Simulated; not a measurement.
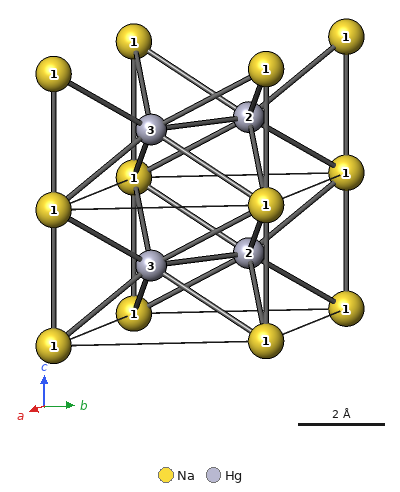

*The input geometry (ball-and-stick view of the cell of the calculation, repeated 1 × 1 × 2, seen slightly off an axis; atoms are numbered from 1 in the order of the input).*

**Single-point calculation of NaHg2**

System: NaHg2 (P6/mmm, 3 atoms in the cell).
Method: DFT PBE, scalar-relativistic, plane waves, PAW, no spin polarisation.

The structure derives from an entry of the Crystallography Open Database. Figures and captions count atoms from 1; the log counts them from 0 in places.

## Input file
```yaml
crystal:
  lattice:
    - [5.0289980679, 0.0, 0.0]
    - [-2.5144990339, 4.3552400824, 0.0]
    - [0.0, 0.0, 3.2303992473]
  atoms:
    - { symbol: Na, position: [0.0, 0.0, 0.0] }
    - { symbol: Hg, position: [0.3333333333, 0.6666666667, 0.5] }
    - { symbol: Hg, position: [0.6666666667, 0.3333333333, 0.5] }
basis:
  ecutwfc: 420
kpoints:
  mp_grid: { grid: [6, 6, 6] }
hamiltonian:
  xc: pbe
scf:
  occupations: { method: gaussian, width: 0.1 }
output:
  forces: true
  stress: true
  eigenvalues: true
```

Run on 4 threads of Intel Xeon @ 2.90GHz (Ice Lake), 16 GiB of memory available, shared host.

Run as:
```bash
dft run input.yaml --threads 4 --pin off --max-ram 10240MiB --backend cpu --events-out ev --progress --plain --runs-dir out
```

## Output
```
Engine: dft, x86_64-unknown-linux-gnu
Pseudopotentials: kind: paw
Pseudopotential: Na, paw, valence charge 9, recommended cutoff 420 eV (normal), Na.paw
Pseudopotential: Hg, paw, valence charge 20, recommended cutoff 420 eV (normal), Hg.paw
Functional definition: PBE
  parameter kappa = 0.804
  parameter beta = 0.06672455060314922
  exchange = pbe_x(kappa = kappa, mu = beta*pi^2/3)
  correlation = pbe_c(beta = beta)
Crystal: 3 atoms, lattice volume = 70.754 Å³
Basis set: ecut = 420 eV, 1385 PW (Γ), exchange–correlation on 72×72×48 points (8 copies of the dense FFT grid, shifted against one another)
Bands: 30, of which v1, the nominal top of the filled ones, is band 25 counted from 1 (24 counted from 0)
Symmetry: 24 space group operations
Space group: P6/mmm (ITA 191), of the structure as read, at distance tolerance 4.1e-5 Å
k-points: 28 of 216
Non-local potential: Na, projectors of the file, l = 0: 3, l = 1: 2, l = 2: 1
Non-local potential: Hg, projectors of the file, l = 0: 3, l = 1: 2, l = 2: 2, l = 3: 1
PAW form: soft (Blöchl's): semilocal exchange-correlation on the pseudo side does not see the compensation charge
PAW one-centre angular grid: Na, 110 points (default); XC on 64 Gauss nodes
PAW one-centre angular grid: Hg, 590 points (default); XC on 64 Gauss nodes
Initial density: superposition of atomic densities (neutral atoms: chi_scale 0, normalization atom), corrected by the library's trained network
Initial wavefunctions: pseudopotential atomic-orbital guess
Functional: x = pbe(κ = 0.804, μ = 0.2195149727645171), c = pbe(β = 0.06672455060314922)
SCF iter   1: F=—  HF=-29114.021975 eV  |F-HF|=—  |Δ(HF+E_count)|=         —  Δρ=1.54e-3  dr2=3.52e-3  ethr=1.77e-3  ⟨swp⟩=5.9  Hψ=3220  notcnv=0
preconditioner: auto → Resta (q_TF=auto, 2.566 Å⁻¹)  ε∞=3.8  [insulator: Δε(μ)=0.107 eV  Ē_g=14.669 eV  σ=0.100 eV  W_gap=0.54  n_scr=26 (ndim 8)  ℏωp=24.6 eV  f_vac=0.005  D(μ)=1.26/eV (n_scr^D=6)  ε∞_Penn≈3.8]
SCF iter   2: F=—  HF=-29114.022695 eV  |F-HF|=—  |Δ(HF+E_count)|=   7.20e-4  Δρ=9.55e-4  dr2=1.63e-3  ethr=7.19e-6  ⟨swp⟩=2.0  Hψ=1359  notcnv=0
SCF iter   3: F=—  HF=-29114.022298 eV  |F-HF|=—  |Δ(HF+E_count)|=   3.97e-4  Δρ=2.35e-4  dr2=4.76e-5  ethr=3.33e-6  ⟨swp⟩=2.0  Hψ=954  notcnv=0
SCF iter   4: F=—  HF=-29114.022288 eV  |F-HF|=—  |Δ(HF+E_count)|=   1.01e-5  Δρ=7.96e-5  dr2=3.51e-6  ethr=9.71e-8  ⟨swp⟩=2.5  Hψ=1294  notcnv=0
SCF iter   5: F=—  HF=-29114.022291 eV  |F-HF|=—  |Δ(HF+E_count)|=   2.51e-6  Δρ=1.64e-5  dr2=2.01e-7  ethr=7.16e-9  ⟨swp⟩=2.2  Hψ=1203  notcnv=0
SCF iter   6: F=-29114.022291 eV  HF=-29114.022291 eV  |F-HF|=3.67e-9  |Δ(HF+E_count)|=   1.28e-7  Δρ=3.60e-6  dr2=7.28e-9  ethr=2.04e-10  ⟨swp⟩=7.7  Hψ=3289  notcnv=0
SCF 1 converged in 6 iterations: F = -29114.022291 eV  dr2 = 7.28e-9
  greatest PAW one-centre occupation: 1.000 electrons in one spin orbital (limit 2), on the Hg atom at site 2 (counted from 0), in its partial waves of l = 0
SCF converged after 6 iterations
Free energy (F): -29114.022291 eV
Harris-Foulkes:  -29114.022291 eV  (|F-HF|=3.67e-9)
Internal energy: -29114.015657 eV  (E = F + TS)
E sigma→0 (E₀):  -29114.018974 eV
Entropy (-TS):   -0.006634 eV (-2.211 meV/atom)
Fermi energy:    11.301925 eV
--- Per-component energies (eV) ---
  E_band       = -1080.443259
  E_kinetic    = 1330.728641
  E_local      = -6882.704124  (includes V_loc(G=0)·N_el)
  E_nonlocal   = 257.574315
  E_hartree    = 2857.074344
  E_xc         = -481.805637
  E_vxc        = -577.299593  (∫ρ·V_xc dr)
  E_paw        = -20151.456925  (= ΣΔE_a)
  E_vpaw       = -922.890273  (= ΣTr[D̂ρ^β])
  E_aug_tail   = 0.001824  (compensation charges beyond the density's cutoff)
  E_ewald      = -6043.428094
  E_smearing   = -0.006634  (= −TS)
  E_closure    = -0.000000  (closes the sum)
  Σ components = -29114.022291   (vs F -29114.022291, Δ=0.00e0)
--- Forces (eV/Å), atoms counted from 1 ---
  atom   1  Na    -0.00000000    -0.00000000     0.00000000
  atom   2  Hg    -0.00000000    -0.00000000     0.00000000
  atom   3  Hg     0.00000000     0.00000000     0.00000000
  max |Σ_I F_I| component: 1.85e-17 eV/Å
--- Stress (GPa, compression-positive) ---
        3.653299       0.000000       0.000000
       -0.000000       3.653299       0.000000
        0.000000       0.000000       1.320055
  P = ⅓ Tr σ = 2.8756 GPa (28.756 kbar)
--- Band table (eV; the first three rows and the last of 28) ---
  k-point 0: bands = ["-103.8250", "-103.8217", "-52.2910", "-52.2910", "-52.2409", "-52.2409", "-52.2319", "-52.2235", "-41.3266", "-13.2387", "-13.2387", "-13.2377", "3.0130", "3.4242", "3.9314", "3.9314", "3.9712", "4.2314", "4.2314", "4.3517", "4.3517", "4.9258", "4.9258", "11.2564", "12.5662", "12.5662", "15.0824", "15.0824", "15.2720", "18.7927"]
  k-point 1: bands = ["-103.8250", "-103.8216", "-52.2907", "-52.2907", "-52.2406", "-52.2406", "-52.2364", "-52.2278", "-41.3254", "-13.2578", "-13.2363", "-13.2363", "3.1641", "3.9139", "3.9320", "3.9320", "4.1910", "4.1910", "4.2562", "4.2562", "4.3104", "4.8194", "4.8194", "11.5285", "13.1202", "13.1202", "15.4629", "15.4629", "15.5375", "15.7466"]
  k-point 2: bands = ["-103.8248", "-103.8214", "-52.2900", "-52.2900", "-52.2452", "-52.2400", "-52.2400", "-52.2365", "-41.3231", "-13.2978", "-13.2315", "-13.2315", "3.3535", "3.8028", "3.8028", "4.0339", "4.0339", "4.3146", "4.3146", "4.6076", "4.6076", "5.0428", "5.5015", "11.7817", "12.5254", "14.4538", "14.4538", "16.5244", "16.5244", "16.6148"]
  k-point 27: bands = ["-103.8230", "-103.8230", "-52.2940", "-52.2647", "-52.2647", "-52.2452", "-52.2452", "-52.2354", "-41.3220", "-13.3171", "-13.2298", "-13.2298", "3.3542", "3.4688", "3.7554", "3.7554", "4.0018", "4.0018", "4.6683", "5.1236", "5.1236", "5.3477", "8.9735", "8.9735", "11.4373", "11.7439", "11.7439", "15.7932", "19.1415", "19.1415"]
```

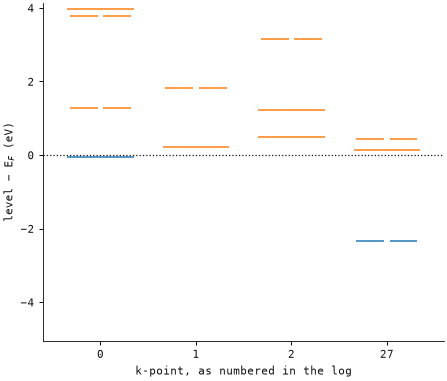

*Kohn–Sham levels near the Fermi level (dotted) at the few k-points that the log prints; levels within 0.02 eV of each other stand side by side.*

The system is metallic on the full mesh.

## Results in brief

```csv
quantity,value
outcome,converged
space group (tolerance 0.01 Å),P6/mmm (191)
electrons treated,49
free energy,−29114.0223 eV
Fermi energy,11.302 eV
gap on the k-point mesh,none (metallic)
pressure,2.88 GPa
largest force (length of the vector),under 0.001 eV/Å
wall time,2 s (CPU time 3.5 s)
peak memory,0.44 GiB
```

Spin–orbit coupling is left out, which matters for Hg.
